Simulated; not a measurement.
## Preparing Al2O3 (R-3c) as a host crystal

Before any defect goes in: Al2O3 (R-3c) at rest, and how it screens a charge.

Program: an electronic-structure code. Level of theory: plane-wave PAW DFT, PBEsol; relaxation of the host's cell and atoms; PAW set soft_1, in the first sound run; inputs show where later runs differ. Results are calculated unless marked as measured.

## Step 1: Starting point

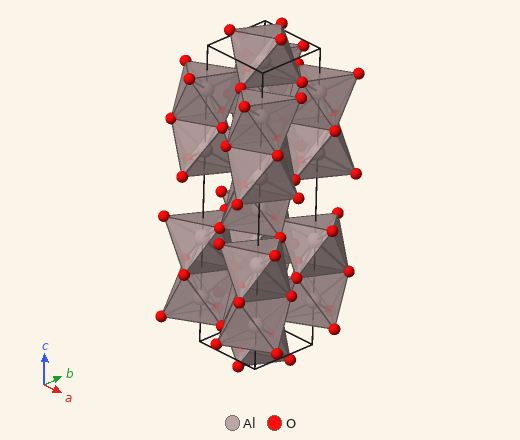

The starting structure, seen slightly off an axis (aluminium light grey, oxygen red). This picture shows the conventional cell, with its axes. Some periodic images of atoms are drawn too.

## Step 2: Host cell relaxation

Lattice and positions are set free, within the symmetry that the program keeps.

File cell/input.yaml:

```yaml
crystal:
  lattice:
    - [2.4025136, 1.3870919, 4.3720844]
    - [-2.4025136, 1.3870919, 4.3720844]
    - [0.0, -2.7741838, 4.3720844]
  atoms:
    - { symbol: Al, position: [0.647904, 0.647904, 0.647904] }
    - { symbol: Al, position: [0.852096, 0.852096, 0.852096] }
    - { symbol: Al, position: [0.147904, 0.147904, 0.147904] }
    - { symbol: Al, position: [0.352096, 0.352096, 0.352096] }
    - { symbol: O, position: [0.4438545, 0.0561455, 0.75] }
    - { symbol: O, position: [0.9438545, 0.25, 0.5561455] }
    - { symbol: O, position: [0.0561455, 0.75, 0.4438545] }
    - { symbol: O, position: [0.75, 0.4438545, 0.0561455] }
    - { symbol: O, position: [0.25, 0.5561455, 0.9438545] }
    - { symbol: O, position: [0.5561455, 0.9438545, 0.25] }
basis:
  ecutwfc: 420
  xc_grid: 2
hamiltonian:
  xc: pbesol
  pseudopotentials: { kind: paw, paw: { folder: soft_1 }, xc_functional: pbe }
kpoints:
  mp_grid: { grid: [7, 7, 7] }
scf:
  occupations: { method: fixed }
  max_iter: 100
relax:
  f_tol: 0.005
  max_steps: 60
  cell: {}
output:
  forces: true
  stress: true
checkpoint:
  write: "../cell.run"
  compress: false
  write_wavefunctions: false
  write_every: 100000
```

Started as:

```bash
> dft run input.yaml --threads 32 --pin off --max-ram 84787MiB --backend cuda --events-out ev --progress --plain --runs-dir out --max-vram 78GiB
```

Numbers of over 12 decimals in the logs are rounded to 6 here.

Log:

```text
[... repeated set-up lines and file paths are left out, and long positions are rounded to six places ...]
Engine: dft, aarch64-unknown-linux-gnu
Pseudopotentials: kind: paw
Pseudopotential: Al, paw, valence charge 3, recommended cutoff 420 eV (normal), soft_1/Al.paw
Pseudopotential: O, paw, valence charge 6, recommended cutoff 420 eV (normal), soft_1/O.paw
Functional definition: PBEsol
  exchange = pbesol_x
  correlation = pbesol_c
[...]
Crystal: 10 atoms, lattice volume = 87.420 Å³
Basis set: ecut = 420 eV, 1707 PW (Γ), exchange–correlation on 72×72×72 points (8 copies of the dense FFT grid, shifted against one another)
Bands: 34, of which v1, the nominal top of the filled ones, is band 24 counted from 1 (23 counted from 0)
Symmetry: 12 space group operations
Space group: R-3c (ITA 167), of the structure as read, at distance tolerance 4.4e-5 Å
k-points: 44 of 343
Non-local potential: Al, projectors of the file, l = 0: 2, l = 1: 2, l = 2: 1
Non-local potential: O, projectors of the file, l = 0: 2, l = 1: 2, l = 2: 1
PAW form: soft (Blöchl's): semilocal exchange-correlation on the pseudo side does not see the compensation charge
PAW frozen core: Al, regenerated for the run's functional, and the local potential with it (the file was generated under x = pbe(κ = 0.804, μ = 0.219515), c = pbe(β = 0.066725))
PAW frozen core: O, regenerated for the run's functional, and the local potential with it (the file was generated under x = pbe(κ = 0.804, μ = 0.219515), c = pbe(β = 0.066725))
PAW one-centre angular grid: Al, 110 points (default); XC on 64 Gauss nodes
PAW one-centre angular grid: O, 110 points (default); XC on 64 Gauss nodes
Initial density: superposition of atomic densities (chi_scale 0.1, normalization cell, long waves kept (reshape's long-wave potential 0.00 eV rms))
Initial wavefunctions: pseudopotential atomic-orbital guess
[...]
Functional: x = pbesol(κ = 0.804, μ = 0.123457), c = pbesol(β = 0.046)
SCF iter   1: F=—  HF=-5481.976250 eV  |Δ(HF+E_count)|=         —  Δρ=1.14e-1  dr2=1.11e1  Hψ=5673
preconditioner: auto → Resta (q_TF=auto, 2.469 Å⁻¹)  ε∞=3.3  [insulator: Δε(μ)=6.745 eV  Ē_g=18.002 eV  n_scr=20 (ndim 8)  ℏωp=27.5 eV  f_vac=0.000  ε∞_Penn≈3.3]
SCF iter   2: F=—  HF=-5479.046562 eV  |Δ(HF+E_count)|=    2.93e0  Δρ=4.12e-2  dr2=7.20e-1  Hψ=3222
SCF iter   3: F=—  HF=-5478.900428 eV  |Δ(HF+E_count)|=   1.46e-1  Δρ=2.04e-2  dr2=2.09e-1  Hψ=1405
automatic band count: iteration 3 solves 31 bands in place of 34: the levels show a gap, and the empty bands left out lie too high to hold charge; the band table lists the bands solved (type scf.n_extra_bands for more)
[...]
SCF 1 converged in 7 iterations: F = -5478.866648 eV  dr2 = 1.35e-8
  greatest PAW one-centre occupation: 0.855 electrons in one spin orbital (limit 2), on the O atom at site 9 (counted from 0), in its partial waves of l = 0
relax step   1: F+E_penalty+E_count = -5478.86664780 eV  Δ(F+E_penalty+E_count) = +0.000e0 eV  max|allowed force component| = 5.383e-2 eV/Å  Δτ_max = 0.0000 Å  P = -4.934 GPa  Ω = 87.420 Å³  (7 SCF iters, dr2 threshold 1.00e-7 eV, accepted)
[... the SCF cycles and remarks between the steps are left out from here to the last step ...]
relax step   2: F+E_penalty+E_count = -5478.88897258 eV  Δ(F+E_penalty+E_count) = -2.232e-2 eV  max|allowed force component| = 3.406e-2 eV/Å  Δτ_max = 0.0020 Å  P = -2.743 GPa  Ω = 86.605 Å³  energy of the carried Pulay correction = +2.669e-3 eV  (5 SCF iters, dr2 threshold 1.00e-6 eV, accepted)
relax step   3: F+E_penalty+E_count = -5478.90069704 eV  Δ(F+E_penalty+E_count) = -1.172e-2 eV  max|allowed force component| = 3.339e-2 eV/Å  Δτ_max = 0.0007 Å  P = +0.056 GPa  Ω = 85.619 Å³  energy of the carried Pulay correction = +5.930e-3 eV  (5 SCF iters, dr2 threshold 1.00e-6 eV, accepted)
relax step   4: F+E_penalty+E_count = -5478.90077364 eV  Δ(F+E_penalty+E_count) = -7.660e-5 eV  max|allowed force component| = 1.716e-2 eV/Å  Δτ_max = 0.0009 Å  P = +0.010 GPa  Ω = 85.629 Å³  energy of the carried Pulay correction = +5.895e-3 eV  (4 SCF iters, dr2 threshold 6.97e-8 eV, accepted)
relax step   5: F+E_penalty+E_count = -5478.90078721 eV  Δ(F+E_penalty+E_count) = -1.356e-5 eV  max|allowed force component| = 4.335e-3 eV/Å  Δτ_max = 0.0008 Å  P = -0.010 GPa  Ω = 85.636 Å³  energy of the carried Pulay correction = +5.873e-3 eV  (4 SCF iters, dr2 threshold 1.84e-8 eV, accepted)
relax step   6: F+E_penalty+E_count = -5478.89562580 eV  Δ(F+E_penalty+E_count) = +5.161e-3 eV  max|allowed force component| = 4.295e-3 eV/Å  Δτ_max = 0.0000 Å  P = -0.136 GPa  Ω = 85.636 Å³  stress off target by 1.42e-1 GPa  SCF on the basis re-selected at this cell (its energy is not comparable with the rows above)  (5 SCF iters)
relax step   7: F+E_penalty+E_count = -5478.89580295 eV  Δ(F+E_penalty+E_count) = -1.771e-4 eV  max|allowed force component| = 1.359e-5 eV/Å  Δτ_max = 0.0003 Å  P = -0.002 GPa  Ω = 85.590 Å³  energy of the carried Pulay correction = +1.533e-4 eV  (4 SCF iters, dr2 threshold 5.04e-8 eV, accepted)
[...]
iter 1 solved again at ethr=4.23e-8 eV; its pass at ethr=3.10e-3 eV (dr2=2.03e-5 eV) is discarded
SCF iter   1: F=—  HF=-5478.895454 eV  |Δ(HF+E_count)|=         —  Δρ=6.50e-6  dr2=9.00e-9  Hψ=9858
[...]
SCF iter   2: F=—  HF=-5478.895609 eV  |Δ(HF+E_count)|=   1.55e-4  Δρ=3.03e-6  dr2=3.18e-9  Hψ=2333
SCF iter   3: F=—  HF=-5478.895609 eV  |Δ(HF+E_count)|=   1.87e-9  Δρ=1.08e-6  dr2=5.47e-10  Hψ=2276
SCF iter   4: F=-5478.895609 eV  HF=-5478.895609 eV  |Δ(HF+E_count)|=  1.92e-10  Δρ=2.19e-7  dr2=3.03e-11  Hψ=9776
SCF 8 converged in 4 iterations: F = -5478.895609 eV  dr2 = 3.03e-11
relax step   8: F+E_penalty+E_count = -5478.89560894 eV  Δ(F+E_penalty+E_count) = +1.940e-4 eV  max|allowed force component| = 5.921e-6 eV/Å  Δτ_max = 0.0000 Å  P = -0.004 GPa  Ω = 85.590 Å³  stress off target by 4.29e-3 GPa  SCF on the basis re-selected at this cell (its energy is not comparable with the rows above)  (4 SCF iters)
basis re-selected at this cell: Δ(F+E_penalty+E_count) = +1.940e-4 eV, ΔP = -0.002 GPa vs the last step (what re-selecting the basis moved, of the pressure what is left beyond the Pulay correction that the steps carried, after the strain that the cell walked [...]
SCF converged after 4 iterations
Free energy (F): -5478.895609 eV
Harris-Foulkes:  -5478.895609 eV  (|F-HF|=1.18e-11)
Internal energy: -5478.895609 eV  (E = F + TS)
E sigma→0 (E₀):  -5478.895609 eV
Fermi energy:    7.505289 eV
--- Per-component energies (eV) ---
  E_band       = 56.363006
  E_kinetic    = 1136.317969
  E_local      = -1961.672923  (includes V_loc(G=0)·N_el)
  E_nonlocal   = 353.346541
  E_hartree    = 741.660426
  E_xc         = -584.977166
  E_vxc        = -676.777797  (∫ρ·V_xc dr)
  E_paw        = -2772.327584  (= ΣΔE_a)
  E_vpaw       = -278.176404  (= ΣTr[D̂ρ^β])
  E_aug_tail   = 0.004758  (compensation charges beyond the density's cutoff)
  E_ewald      = -2391.535914
  E_core_change = 0.288284  (= ΣΔE_core)
  E_smearing   = -0.000000  (= −TS)
  E_closure    = 0.000000  (closes the sum)
  Σ components = -5478.895609   (vs F -5478.895609, Δ=0.00e0)
--- Forces (eV/Å), atoms counted from 1 ---
  atom   1  Al    -0.00000000     0.00000000     0.00000592
  atom   2  Al    -0.00000000     0.00000000    -0.00000592
  atom   3  Al     0.00000000    -0.00000000     0.00000592
  atom   4  Al     0.00000000    -0.00000000    -0.00000592
  atom   5  O     -0.00000430    -0.00000000     0.00000000
  atom   6  O     -0.00000215    -0.00000372    -0.00000000
  [... 4 more lines of this table ...]
  max |Σ_I F_I| component: 2.89e-18 eV/Å
--- Stress (GPa, compression-positive) ---
       -0.004291      -0.000000       0.000000
       -0.000000      -0.004291      -0.000000
        0.000000       0.000000      -0.002904
  P = ⅓ Tr σ = -0.0038 GPa (-0.038 kbar)
--- Band table (eV; the first three rows and the last of 44) ---
  k-point 0: bands = ["-11.6205", "-9.2757", "-8.9964", "-8.9964", "-8.6770", "-8.6770", "0.5870", "1.5715", "1.9435", "1.9435", "3.0574", [... rest cut ...]
  k-point 1: bands = ["-11.5149", "-9.3232", "-9.0657", "-9.0180", "-8.7285", "-8.6836", "0.7025", "1.3537", "1.8076", "2.4440", "2.5575", [... rest cut ...]
--- Relaxed structure (6 steps of the walk, 6 accepted, 2 SCFs on fresh bases) ---
  F+E_penalty+E_count = -5478.89560894 eV   max|allowed force component| = 5.921e-6 eV/Å   (the final SCF, on the basis selected at the relaxed cell)
  cell:  # Å, volume = 85.5896 Å³
    - [2.386653, 1.377935, 4.337622]
    - [-2.386653, 1.377935, 4.337622]
    - [0, -2.755869, 4.337622]
  atoms:
    - { symbol: Al, position: [0.647953, 0.647953, 0.647953] }
    - { symbol: Al, position: [0.852047, 0.852047, 0.852047] }
    - { symbol: Al, position: [0.147953, 0.147953, 0.147953] }
    - { symbol: Al, position: [0.352047, 0.352047, 0.352047] }
    - { symbol: O, position: [0.444168, 0.055832, 0.750000] }
    - { symbol: O, position: [0.944168, 0.25, 0.555832] }
  [... 4 more lines of this table ...]
```

The job ended after 3.3 s (1 × NVIDIA GB200 with 32 threads of Arm Neoverse V2, shared host; peak memory 0.95 GiB; 15 s of CPU time).

The steps of the relaxation:

```csv
step,energy less that of the first step (eV),largest force component (eV/Å),pressure (GPa),volume (Å³)
1,0.0000,0.0538,-4.93,87.42
2,-0.0223,0.0341,-2.74,86.60
3,-0.0340,0.0334,0.06,85.62
4,-0.0341,0.0172,0.01,85.63
5,-0.0341,0.0043,-0.01,85.64
6,-0.0290,0.0043,-0.14,85.64
7,-0.0292,0.0000,0.00,85.59
8*,-0.0290,0.0000,0.00,85.59
```

Relaxation steps marked * repeat the geometry before them on a plane-wave basis chosen anew for their cell, so energy and pressure can jump there. The log counts 2 steps on a newly chosen plane-wave basis, not all of them marked here; energy and pressure can jump at such steps.

The run keeps the 12 symmetry operations that it works with, so distortions that break them were not tested.

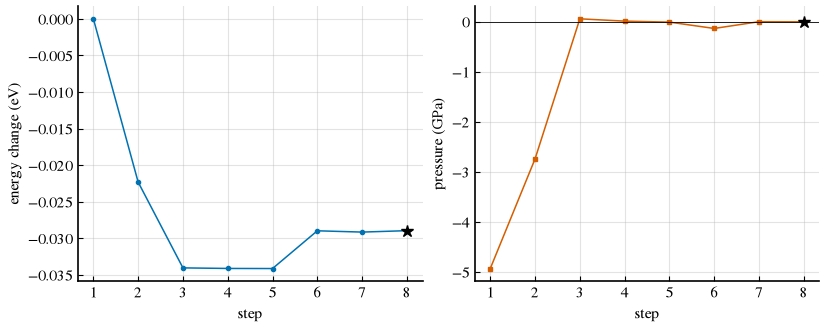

Energy and pressure along the relaxation. Stars mark steps on a basis chosen anew.

```csv
"conventional cell, symmetrised",before,after,change
a (Å),4.805,4.773,-0.7 %
b (Å),4.805,4.773,-0.7 %
c (Å),13.116,13.013,-0.8 %
volume (Å³/atom),8.74,8.56,-2.1 %
```

This step gave:

```
pressure : -0.003828 GPa
```

The relaxation ends with a pressure of 0.00 GPa.

## Step 3: Dielectric tensors of the host

The response to a uniform electric field gives the electronic dielectric tensor.

This step: plane-wave PAW DFPT, PBEsol; dielectric tensors, Born charges and zone-centre modes of the host; PAW set soft_1.

File eps/input.yaml:

```yaml
crystal:
  lattice:
    - [2.3866527243, 1.3779345928, 4.3376222509]
    - [-2.3866527243, 1.3779345928, 4.3376222509]
    - [0.0, -2.7558691857, 4.3376222509]
  atoms:
    - { symbol: Al, position: [0.647953199, 0.647953199, 0.647953199] }
    - { symbol: Al, position: [0.852046801, 0.852046801, 0.852046801] }
    - { symbol: Al, position: [0.147953199, 0.147953199, 0.147953199] }
    - { symbol: Al, position: [0.352046801, 0.352046801, 0.352046801] }
    - { symbol: O, position: [0.4441682928, 0.0558317072, 0.75] }
    - { symbol: O, position: [0.9441682928, 0.25, 0.5558317072] }
    - { symbol: O, position: [0.0558317072, 0.75, 0.4441682928] }
    - { symbol: O, position: [0.75, 0.4441682928, 0.0558317072] }
    - { symbol: O, position: [0.25, 0.5558317072, 0.9441682928] }
    - { symbol: O, position: [0.5558317072, 0.9441682928, 0.25] }
basis:
  ecutwfc: 420
hamiltonian:
  xc: pbesol
  pseudopotentials: { kind: paw, paw: { folder: soft_1 }, xc_functional: pbe }
kpoints:
  mp_grid: { grid: [6, 6, 6] }
scf:
  occupations: { method: fixed }
  max_iter: 100
phonons:
  method: dfpt
  dielectric: true
  rigid_motions: translations
```

Log:

```text
[...]
Crystal: 10 atoms, lattice volume = 85.590 Å³
Basis set: ecut = 420 eV, 1653 PW (Γ), exchange–correlation on 72×72×72 points (8 copies of the dense FFT grid, shifted against one another)
Bands: 34, of which v1, the nominal top of the filled ones, is band 24 counted from 1 (23 counted from 0)
Symmetry: 12 space group operations
k-points: 112 of 216 (irreducible under 1 space group operation, time reversal used)
[...]
SCF iter   1: F=—  HF=-5482.114536 eV  |Δ(HF+E_count)|=         —  Δρ=1.18e-1  dr2=1.13e1  Hψ=14584
[...]
SCF iter   9: F=-5478.895573 eV  HF=-5478.895573 eV  |Δ(HF+E_count)|=  1.24e-10  Δρ=9.41e-8  dr2=6.61e-12  Hψ=25721
SCF 1 converged in 9 iterations: F = -5478.895573 eV  dr2 = 6.61e-12
[...]
the response reads at least the filled bands of the reference SCF and the lowest empty band at each k-point, and that SCF's band table does not vouch for those bands. The notice of the band table in this run's record says why
[...]
NSCF: frozen V_eff on 1 k-points
[...]
NSCF: frozen V_eff on 32 k-points, pencils in batches of 32, up to order 136
[...]
DFPT response loops at q = (0, 0, 0) (fractional): preconditioner auto → none (the input reference at scf.mixing.eps_inf says where Resta's filter doesn't serve); β = 0.50; Anderson in place of MSR1; [...]
[...]
DFPT response loops at Γ: preconditioner auto → none (the input reference at scf.mixing.eps_inf says where Resta's filter doesn't serve); β = 0.50; Broyden in place of MSR1
SCF converged after 9 iterations
[...]
Born effective charges Z* (e; rows j = field, columns β = displacement):
    site 0:
         2.97855   -0.03055   -0.00000
         0.03055    2.97855    0.00000
         0.00000    0.00000    2.94565
    site 1:
         2.97855    0.03055    0.00000
        -0.03055    2.97855    0.00000
        -0.00000    0.00000    2.94565
    site 2:
         2.97855    0.03055    0.00000
        -0.03055    2.97855    0.00000
        -0.00000    0.00000    2.94565
    site 3:
         2.97855   -0.03055   -0.00000
         0.03055    2.97855    0.00000
         0.00000    0.00000    2.94565
    site 4:
        -2.08733    0.00000   -0.00000
        -0.00000   -1.88407    0.27155
        -0.00000    0.36483   -1.96377
    site 5:
        -1.93489   -0.08802    0.23517
        -0.08802   -2.03652   -0.13578
         0.31595   -0.18242   -1.96377
    site 6:
        -1.93489   -0.08802    0.23517
        -0.08802   -2.03652   -0.13578
         0.31595   -0.18242   -1.96377
    site 7:
        -1.93489    0.08802   -0.23517
         0.08802   -2.03652   -0.13578
        -0.31595   -0.18242   -1.96377
    site 8:
        -1.93489    0.08802   -0.23517
         0.08802   -2.03652   -0.13578
        -0.31595   -0.18242   -1.96377
    site 9:
        -2.08733    0.00000   -0.00000
        -0.00000   -1.88407    0.27155
        -0.00000    0.36483   -1.96377
  Z* charge neutrality: 1.639e-5 e pre-enforcement
  k-mesh period / interband length: 28.6 Å / 1.27 Å = 22.51 at k = (0.0000, 0.0000, 0.0000), direct gap 6.038 eV — 14 or more, which is no proof of convergence
  optical modes at Γ without the LO–TO term, one row a degenerate level:
      ω (cm⁻¹)  modes    IR ((D/Å)²/amu)
        298.24      1             0.0000
        363.84      2             0.0000
        377.31      2             2.8782
        383.84      1            38.5127
        406.16      1             0.0000
        421.09      2             0.0000
        425.52      2            37.9575
        433.81      2             0.0000
        514.51      1             0.0000
        558.01      2            81.4602
[...]
optical modes at Γ + LO–TO along q̂ = [1.0000, 0.0000, 0.0000]:
      ω (cm⁻¹)  modes    IR ((D/Å)²/amu)
[...]
optical modes at Γ + LO–TO along q̂ = [0.0000, 1.0000, 0.0000]:
      ω (cm⁻¹)  modes    IR ((D/Å)²/amu)
[...]
optical modes at Γ + LO–TO along q̂ = [0.0000, 0.0000, 1.0000]:
      ω (cm⁻¹)  modes    IR ((D/Å)²/amu)
[...]
433.81      2             0.0000
        487.20      1             2.0851
        514.51      1             0.0000
        558.01      2            81.4602
        562.64      2             0.0000
        589.66      1             0.0000
        614.84      2             7.4447
        625.67      1             0.0000
        674.54      1             0.0000
        730.66      2             0.0000
        731.24      1             0.0000
        851.48      1            62.1090
```

The job ended after 6.9 s (1 × NVIDIA GB200 with 32 threads; peak memory 1.8 GiB; 52 s of CPU time).

Electronic dielectric tensor:

```
3.29 0.00 0.00
0.00 3.29 0.00
0.00 0.00 3.26
```

Static dielectric tensor:

```
 9.66  0.00  0.00
 0.00  9.66  0.00
 0.00  0.00 11.75
```

The principal values of the electronic dielectric tensor are 3.26, 3.29 and 3.29. The principal values of the static dielectric tensor are 9.66, 9.66 and 11.75.

[end of part 1 of 2]

[Logs are printed without paths, hosts, clocks, repeated set-up lines and the standing remarks that a program may print on its own settings, such as how far it seeks lower states.]

[Hosts, paths, dates, database ids (printed as entryN), source tags and the programs' standing remarks are cut or masked in the printed files.]

[Runs of the host that timed out are not shown.]

[For some hosts the program warned that the k-mesh of the response run may be too coarse for force constants and the static dielectric constant; such warnings are not always shown.]
